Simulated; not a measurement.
**C4H11In: a spread of methods and bases**

Aim: run C4H11In under a spread of inputs, and see what each costs and gives.

Computed with an electronic-structure code, Gaussian basis. Level: the settings change from run to run.

### 1 The geometry

The structure was relaxed beforehand with PBE0-D4 in a triple-zeta def2 set. In takes a core potential in def2 sets; no spin-orbit term is included.

SMILES `CC(C)[CH2][InH2]`, 16 atoms, charge 0, spin multiplicity 1.

Atoms are counted from 1 here; the program's logs count them from 0.

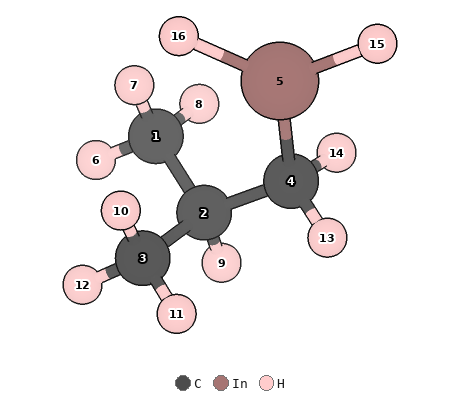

The geometry (carbon dark grey, indium brown, hydrogen pink); atoms are numbered from 1 in the order of the file.

As a file:

```mol
C4H11In
  3D, bonds by distance, orders not assigned

 16 15  0  0  0  0  0  0  0  0999 V2000
    0.8434    0.3289   -1.3740 C   0  0
    0.3886   -0.7039   -0.3539 C   0  0
   -1.0567   -1.1096   -0.6003 C   0  0
    0.5997   -0.2147    1.0741 C   0  0
   -0.4950    1.5578    1.6786 In  0  0
    0.7541   -0.0519   -2.3948 H   0  0
    0.2310    1.2354   -1.3084 H   0  0
    1.8865    0.6142   -1.2128 H   0  0
    1.0095   -1.6006   -0.4963 H   0  0
   -1.7234   -0.2442   -0.5122 H   0  0
   -1.3861   -1.8636    0.1198 H   0  0
   -1.1899   -1.5233   -1.6033 H   0  0
    0.3331   -0.9956    1.7957 H   0  0
    1.6577    0.0067    1.2564 H   0  0
   -0.2813    2.1402    3.2979 H   0  0
   -1.5712    2.4241    0.6336 H   0  0
  1  2  8  0
  2  3  8  0
  2  4  8  0
  4  5  8  0
  1  6  8  0
  1  7  8  0
  1  8  8  0
  2  9  8  0
  3 10  8  0
  3 11  8  0
  3 12  8  0
  4 13  8  0
  4 14  8  0
  5 15  8  0
  5 16  8  0
M  END
```

### 2 r2SCAN/def2-SVPD

Options: multiplicity 3.

Contents of in.yaml:

```yaml
crystal:
  periodic: [false, false, false]
  atoms:
    - {symbol: C, position_ang: [0.843365, 0.328884, -1.374015]}
    - {symbol: C, position_ang: [0.388626, -0.703926, -0.353907]}
    - {symbol: C, position_ang: [-1.056680, -1.109552, -0.600277]}
    - {symbol: C, position_ang: [0.599688, -0.214733, 1.074062]}
    - {symbol: In, position_ang: [-0.495007, 1.557768, 1.678560]}
    - {symbol: H, position_ang: [0.754112, -0.051904, -2.394816]}
    - {symbol: H, position_ang: [0.231025, 1.235425, -1.308361]}
    - {symbol: H, position_ang: [1.886549, 0.614237, -1.212766]}
    - {symbol: H, position_ang: [1.009459, -1.600605, -0.496267]}
    - {symbol: H, position_ang: [-1.723371, -0.244169, -0.512226]}
    - {symbol: H, position_ang: [-1.386149, -1.863628, 0.119789]}
    - {symbol: H, position_ang: [-1.189913, -1.523293, -1.603315]}
    - {symbol: H, position_ang: [0.333126, -0.995610, 1.795676]}
    - {symbol: H, position_ang: [1.657664, 0.006730, 1.256390]}
    - {symbol: H, position_ang: [-0.281303, 2.140246, 3.297911]}
    - {symbol: H, position_ang: [-1.571191, 2.424142, 0.633572]}
basis:
  gaussian: {orbitals: def2-SVPD}
magnetization: {spin_polarized: true, initial_magnetization: 2}
hamiltonian: {xc: {name: r2SCAN}}
```

The run is started by

```sh
$ dft run in.yaml --threads 4 --pin off --events-out ev --progress --plain --max-ram 11315MiB
```

What it wrote:

```text
Functional definition: r2SCAN
  name "r2SCAN"
  cite "Furness, Kaplan, Ning, Perdew & Sun, J. Phys. Chem. Lett. 11, 8208 (2020) doi:10.1021/acs.jpclett.0c02405"
  cite "Furness, Kaplan, Ning, Perdew & Sun, J. Phys. Chem. Lett. 11, 9248 (2020) doi:10.1021/acs.jpclett.0c03077"
  parent r2scan
  parameter k0 = 0.174
  parameter k1 = 0.065
  parameter a1 = 4.9479
  exchange = r2scan_x(k0 = k0, k1 = k1, a1 = a1)
  correlation = r2scan_c
1733 factors; their error is unknown
mean field evaluation 1: about -9478.0061 eV, gradient 5.2e1 eV
mean field evaluation 2: about -9378.9143 eV, gradient 1.3e2 eV
mean field evaluation 4: about -9490.3229 eV, gradient 1.9e1 eV
mean field evaluation 8: about -9492.7684 eV, gradient 3.8e0 eV
mean field evaluation 16: about -9492.9181 eV, gradient 1.4e-1 eV
mean field evaluation 32: about -9492.8418 eV, gradient 8.8e-6 eV
mean field -9492.84184613 eV, -348.8555033661 hartree, gradient 8.8e-6 eV, S^2 2.006678; 4 other end points of the search recorded, 0 dependent functions left out
reference -9492.84186885 eV, -348.8555042009 hartree; 29, 27 occupied and 171, 173 virtual orbitals, 1733 factors
Total energy: -9492.84186885 eV, -348.8555042009 hartree
```

Wall time 17 s (4 threads of Intel Xeon Platinum 8375C at 2.90GHz, shared host).

⟨S²⟩ 2.007.

### 3 r2SCAN0/def2-SVP

Set apart from the defaults: density fitting with def2-universal-jkfit, the search for lower states set to full.

Changes to in.yaml since step 2:

```diff
@@ -20,4 +20,4 @@
 basis:
-  gaussian: {orbitals: def2-SVPD}
-magnetization: {spin_polarized: true, initial_magnetization: 2}
-hamiltonian: {xc: {name: r2SCAN}}
+  gaussian: {orbitals: def2-SVP, fitting: {mean_field: def2-universal-jkfit}}
+hamiltonian: {xc: {name: r2SCAN0}}
+scf: {lower_state_search: full}
```

Launched as before.

What it wrote (excerpt; [...] marks lines left out):

```text
Functional definition: r2SCAN0
  name "r2SCAN0"
  cite "Bursch, Neugebauer, Ehlert & Grimme, J. Chem. Phys. 156, 134105 (2022) doi:10.1063/5.0086040"
  cite "Furness, Kaplan, Ning, Perdew & Sun, J. Phys. Chem. Lett. 11, 8208 (2020) doi:10.1021/acs.jpclett.0c02405"
  cite "Furness, Kaplan, Ning, Perdew & Sun, J. Phys. Chem. Lett. 11, 9248 (2020) doi:10.1021/acs.jpclett.0c03077"
  parent r2scan
[...]
716 factors; integrals over basis functions are off by at most 3.6e-1 eV
[...]
mean field -9495.33265901 eV, -348.9470390508 hartree, gradient 2.6e-5 eV, S^2 0.000000; 0 other end points of the search recorded, 0 dependent functions left out
reference -9495.33267188 eV, -348.9470395240 hartree; 28, 28 occupied and 109, 109 virtual orbitals, 716 factors
Total energy: -9495.33267188 eV, -348.9470395240 hartree
```

It took 2.9 s on 4 threads of Intel Xeon Platinum 8375C at 2.90GHz, shared host.

### 4 B2PLYP/x2c-TZVPPall

Set apart from the defaults: atoms shaken by 0.03 Å, high accuracy.

Contents of in.yaml:

```yaml
crystal:
  periodic: [false, false, false]
  atoms:
    - {symbol: C, position_ang: [0.867379, 0.316179, -1.435017]}
    - {symbol: C, position_ang: [0.353559, -0.717396, -0.336878]}
    - {symbol: C, position_ang: [-1.032995, -1.097592, -0.586836]}
    - {symbol: C, position_ang: [0.590697, -0.239886, 1.083685]}
    - {symbol: In, position_ang: [-0.512017, 1.577890, 1.647855]}
    - {symbol: H, position_ang: [0.815070, -0.088225, -2.395580]}
    - {symbol: H, position_ang: [0.209276, 1.231982, -1.315089]}
    - {symbol: H, position_ang: [1.868653, 0.584765, -1.188908]}
    - {symbol: H, position_ang: [0.963787, -1.589292, -0.542842]}
    - {symbol: H, position_ang: [-1.747904, -0.281282, -0.570255]}
    - {symbol: H, position_ang: [-1.356906, -1.886190, 0.140383]}
    - {symbol: H, position_ang: [-1.179843, -1.545743, -1.589433]}
    - {symbol: H, position_ang: [0.284171, -0.976522, 1.858161]}
    - {symbol: H, position_ang: [1.667059, 0.029568, 1.233127]}
    - {symbol: H, position_ang: [-0.277618, 2.106325, 3.287485]}
    - {symbol: H, position_ang: [-1.586675, 2.395754, 0.666865]}
basis:
  gaussian: {orbitals: x2c-TZVPPall}
hamiltonian: {xc: {name: B2PLYP}}
accuracy: high
output: {forces: true}
```

Same command.

What it wrote:

```text
Functional definition: B2PLYP
  name "B2PLYP"
  cite "Grimme, J. Chem. Phys. 124, 034108 (2006) doi:10.1063/1.2148954"
  cite "Becke, Phys. Rev. A 38, 3098 (1988) doi:10.1103/PhysRevA.38.3098"
  cite "Lee, Yang & Parr, Phys. Rev. B 37, 785 (1988) doi:10.1103/PhysRevB.37.785"
  parameter a = 0.53
  parameter c = 0.27
  exchange = (1 - a)*b88_x + a*exact_x
  correlation = (1 - c)*lyp_c + c*(mp2_os + mp2_ss)
6236 factors; integrals over basis functions are off by at most 5.8e-8 eV
mean field evaluation 1: about -164322.5073 eV, gradient 6.1e1 eV
mean field evaluation 2: about -164322.6254 eV, gradient 6.1e1 eV
mean field evaluation 4: about -164331.5131 eV, gradient 7.0e0 eV
mean field evaluation 8: about -164331.6291 eV, gradient 4.2e-1 eV
mean field evaluation 16: about -164331.6295 eV, gradient 2.0e-4 eV
mean field -164331.62954439 eV, -6039.0759977771 hartree, gradient 2.1e-8 eV, S^2 0.000000; 0 other end points of the search recorded, 0 dependent functions left out
22 core orbitals not correlated: weight in the atoms' cores, before any rotation towards them, 1.000 or more for the frozen orbitals, at most 0.000 for the correlated occupied ones
reference -164331.62957756 eV, -6039.0759989963 hartree; 20, 20 occupied and 296, 296 virtual orbitals, 6236 factors
second order -33.94808481 eV of doubles, -0.00000000 eV of singles
the calculation of the forces begins
Total energy: -164340.79556046 eV, -6039.4128426548 hartree
Relativity: scalar
Atom 0 at     0.867379     0.316179    -1.435017 Å, force    -1.857083     0.835699     3.202311 eV/Å
Atom 1 at     0.353559    -0.717396    -0.336878 Å, force     1.918670     0.959554    -1.102949 eV/Å
Atom 2 at    -1.032995    -1.097592    -0.586836 Å, force    -2.121656    -1.767054    -0.492229 eV/Å
Atom 3 at     0.590697    -0.239886     1.083685 Å, force     0.523053     0.591426     0.389963 eV/Å
Atom 4 at    -0.512017     1.577890     1.647855 Å, force     0.483203    -0.490148     0.579421 eV/Å
Atom 5 at     0.815070    -0.088225    -2.395580 Å, force    -0.208728    -0.519570    -1.510722 eV/Å
Atom 6 at     0.209276     1.231982    -1.315089 Å, force     0.801375    -0.848951    -0.564763 eV/Å
Atom 7 at     1.868653     0.584765    -1.188908 Å, force     0.811147     0.293737    -0.009852 eV/Å
Atom 8 at     0.963787    -1.589292    -0.542842 Å, force     0.253846    -0.462977     0.262846 eV/Å
Atom 9 at    -1.747904    -0.281282    -0.570255 Å, force    -0.035105     0.308115     0.337032 eV/Å
Atom 10 at    -1.356906    -1.886190     0.140383 Å, force     0.057427     0.698803    -0.492556 eV/Å
Atom 11 at    -1.179843    -1.545743    -1.589433 Å, force     0.245050     0.115690     0.404304 eV/Å
Atom 12 at     0.284171    -0.976522     1.858161 Å, force     0.368805     0.269888    -0.555928 eV/Å
Atom 13 at     1.667059     0.029568     1.233127 Å, force    -0.791157    -0.401906     0.080088 eV/Å
Atom 14 at    -0.277618     2.106325     3.287485 Å, force     0.003793     0.022488    -0.075992 eV/Å
Atom 15 at    -1.586675     2.395754     0.666865 Å, force    -0.452641     0.395206    -0.450974 eV/Å
Dipole moment:     0.084906    -0.149939    -0.126032 e Å
```

Run time: 2.2 min. Hardware: 4 threads of Intel Xeon Platinum 8375C at 2.90GHz, shared host; peak memory 4.3 GiB.

Largest force 3.795 eV/Å, dipole 1.03 D.

### 5 PBE0/STO-3G

Options: unrestricted orbitals, coordinates scaled by 1.05, a point charge of -1.00 e beside it, D3(BJ) dispersion.

Contents of in.yaml:

```yaml
crystal:
  periodic: [false, false, false]
  atoms:
    - {symbol: C, position_ang: [0.885534, 0.345328, -1.442716]}
    - {symbol: C, position_ang: [0.408058, -0.739122, -0.371603]}
    - {symbol: C, position_ang: [-1.109514, -1.165030, -0.630291]}
    - {symbol: C, position_ang: [0.629672, -0.225469, 1.127765]}
    - {symbol: In, position_ang: [-0.519757, 1.635657, 1.762488]}
    - {symbol: H, position_ang: [0.791818, -0.054500, -2.514557]}
    - {symbol: H, position_ang: [0.242576, 1.297196, -1.373779]}
    - {symbol: H, position_ang: [1.980877, 0.644948, -1.273404]}
    - {symbol: H, position_ang: [1.059932, -1.680635, -0.521081]}
    - {symbol: H, position_ang: [-1.809540, -0.256377, -0.537837]}
    - {symbol: H, position_ang: [-1.455457, -1.956810, 0.125779]}
    - {symbol: H, position_ang: [-1.249409, -1.599458, -1.683480]}
    - {symbol: H, position_ang: [0.349783, -1.045390, 1.885460]}
    - {symbol: H, position_ang: [1.740547, 0.007066, 1.319210]}
    - {symbol: H, position_ang: [-0.295368, 2.247258, 3.462806]}
    - {symbol: H, position_ang: [-1.649751, 2.545349, 0.665251]}
basis:
  gaussian: {orbitals: STO-3G, point_charges: [{charge: -1.00, position_ang: [6.591, -0.934, 0.631]}]}
magnetization: {spin_polarized: true, initial_magnetization: 0}
hamiltonian: {xc: {name: PBE0}, dispersion: d3bj}
```

Same command.

What it wrote:

```text
Functional definition: PBE0
  name "PBE0"
  cite "Adamo & Barone, J. Chem. Phys. 110, 6158 (1999) doi:10.1063/1.478522"
  cite "Perdew, Burke & Ernzerhof, Phys. Rev. Lett. 77, 3865 (1996) doi:10.1103/PhysRevLett.77.3865"
  parent pbe
  parameter a = 0.25
  parameter kappa = 0.804
  parameter beta = 0.06672455060314922
  exchange = (1 - a)*pbe_x(kappa = kappa, mu = beta*pi^2/3) + a*exact_x
  correlation = pbe_c(beta = beta)
807 factors; integrals over basis functions are off by at most 5.4e-5 eV
mean field evaluation 1: about -158955.3933 eV, gradient 8.6e0 eV
mean field evaluation 2: about -158955.8043 eV, gradient 5.8e0 eV
mean field evaluation 4: about -158956.0577 eV, gradient 2.8e-1 eV
mean field evaluation 8: about -158955.9125 eV, gradient 2.6e-3 eV
mean field -158955.91253200 eV, -5841.5220413635 hartree, gradient 9.9e-6 eV, S^2 0.000000; 0 other end points of the search recorded, 0 dependent functions left out
reference -158955.91255372 eV, -5841.5220421618 hartree; 42, 42 occupied and 16, 16 virtual orbitals, 807 factors
Total energy: -158956.21952244 eV, -5841.5333230542 hartree
```

Run time: 1.4 s. Hardware: 4 threads of Intel Xeon Platinum 8375C at 2.90GHz, shared host.

⟨S²⟩ 0.000.

(Continued in part 2 of 2.)
